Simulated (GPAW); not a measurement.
The N K edge of atom 5 in InNi3N (Pm-3m), with 6 Ni at 1.92 Å (octahedral, site symmetry m-3m), was computed in 2 ways: excited-electron core hole (neutral cell) and no core hole. Program and functional: GPAW, LDA, Gaussian full width 0.9 eV up to 4 eV, rising linearly to 3.5 eV at 25 eV; cells of 5 and 10 atoms (the run without a hole in the smaller).

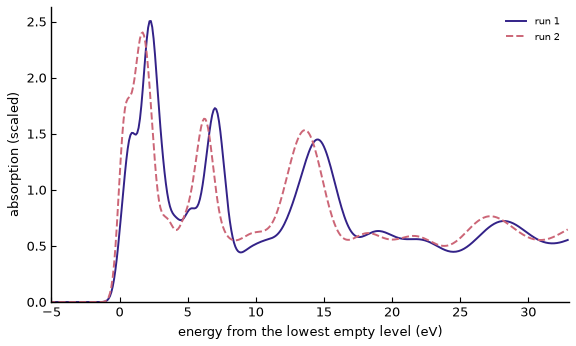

Each run is counted from its own lowest empty level or Fermi level and scaled to a mean of 1 over its first 20 eV.

Question: Which run is which?

Run 1: no core hole (area from −2 to 6 eV 8.0, main maxima 2.3 eV (2.51), 7.0 eV (1.73), 14.5 eV (1.45) and 19.0 eV (0.63)). Run 2: excited-electron core hole (neutral cell) (area from −2 to 6 eV 8.4, main maxima 1.7 eV (2.40), 6.2 eV (1.63), 13.6 eV (1.53) and 18.2 eV (0.62)). With each curve scaled to its own mean, the area from −2 to 6 eV with the hole is 8.4 against 8.0, and the centre of weight from −1 to 20 eV moves by -0.2 eV (first and strongest maxima below 20 eV: 2.3 eV (2.51), 7.0 eV (1.73) and 14.5 eV (1.45) without the hole, 1.7 eV (2.40), 6.2 eV (1.63) and 13.6 eV (1.53) with it); the shape changes all the same, by 32 % r.m.s.

Run times and hardware (GPAW, LDA, spin-polarised, InNi3N, cutoff 500 eV), all on 4 MPI ranks of Intel Xeon Platinum 8488C (Sapphire Rapids), shared host:

| run | atoms | k-mesh | spectrum's k-mesh | empty bands | core hole | wall time |
| --- | --- | --- | --- | --- | --- | --- |
| SCF | 5 | 7×7×7 | – | – | – | 19 s |
| core-level spectrum | 5 | 9×9×9 | 7×7×7 | 52 | – | 2.4 min |
| core-level spectrum | 10 | 5×5×5 | 7×7×7 | 100 | XCH | 3.5 min |

[Hosts, paths, dates, database ids (printed as entryN), source tags and the programs' standing remarks are cut or masked in the printed files.]

[Lists of maxima count a maximum above −3 eV only where it reaches 4 % of the highest in the window and stands out from its surroundings by 2 % of it (1.5 % where it reaches 55 %); shoulders and weaker maxima are passed over, and of the rest the first, up to two pre-edge ones and the few strongest are named.]
